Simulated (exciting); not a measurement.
# The S K absorption edge of ZnS from the Bethe–Salpeter equation

ZnS (space group F4̄3m, No. 216); a = 5.404 Å. The absorbing S atom has four Zn at 2.34 Å as nearest neighbours. The all-electron program exciting solved the Bethe–Salpeter equation for the S K edge on PBE bands, with 16 empty bands on 5 × 5 × 5 k-points and a Lorentzian half width of 0.45 eV. The curves differ in how much of the interaction between the excited electron and the core hole they keep.

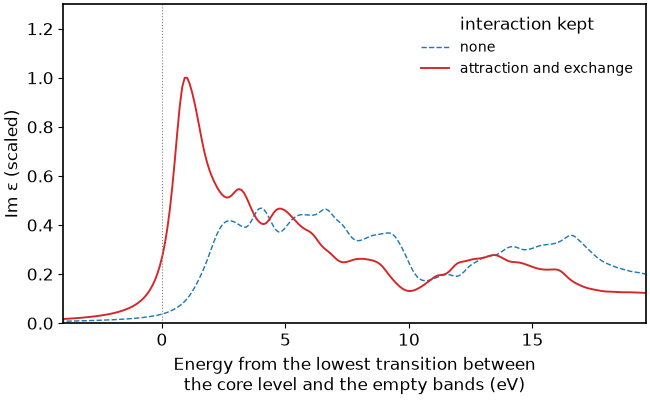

Of the absorption drawn, the part below 3 eV rises from 12 to 35 %: the attraction between the electron and the hole moves weight down. The first bright line lies 0.3 eV above the plot's zero but 0.2 eV below the lowest transition that this mesh of k-points holds: the core hole attracts the electron, but whether it binds it this run doesn't tell. On 125 k-points such energies aren't converged. Leaving out the exchange part of the interaction changes the curve by at most 1 % of its height. Fine structure above the first lines is partly a ripple of the mesh.

Unless a measurement is named, the values are calculated.

Wall times in the study that this comes from, which may hold more runs than are used here (exciting, PBE, LAPW, ZnS, 2 atoms, k-mesh 5×5×5), on shared hosts:

| run | empty bands | hardware | runs | wall time |
| --- | --- | --- | --- | --- |
| SCF | – | 4 MPI ranks of Arm Neoverse V1 | 2 | 14 to 16 s each |
| core-level BSE | 16 | 4 MPI ranks of Arm Neoverse V1 | 1 | 11 min |
| independent-particle core spectrum, from stored matrix elements | 16 | 4 threads of Arm Neoverse V1 | 1 | 1.5 s |
| core-level BSE without exchange, from stored matrix elements | 16 | 4 threads of Arm Neoverse V1 | 1 | 32 s |

Each time is that of one step. Some steps read the files of earlier runs, which need not all be listed here.
